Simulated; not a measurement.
# Which axis? Three views of TaAl₃

TaAl₃ in the tetragonal space group I4/mmm; a = 3.858 Å and c = 8.567 Å. The picture shows the structure after relaxing cell and atoms with PBE.

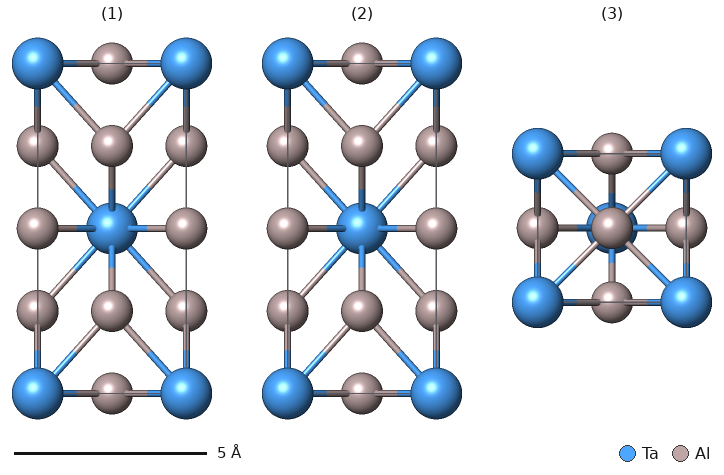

## Questions

1. Which panel looks down c?

## Answers

1. Panel (3). Down c the outline of a tetragonal cell is a square, 3.86 Å on a side. The other two show rectangles of 3.86 by 8.57 Å.

Atoms that lie behind one another merge in such a view: the 23 balls drawn show at 15 places down a, 15 places down b and 9 places down c.

The structure is taken as given: this run doesn't tell whether it is the form that the compound takes at room conditions.

The run (cell relaxation, PBE, TaAl3, 4 atoms, k-mesh 14×14×14, cutoff 420 eV) took 33 s on 1 thread of Intel Xeon Platinum 8488C (Sapphire Rapids), shared host.
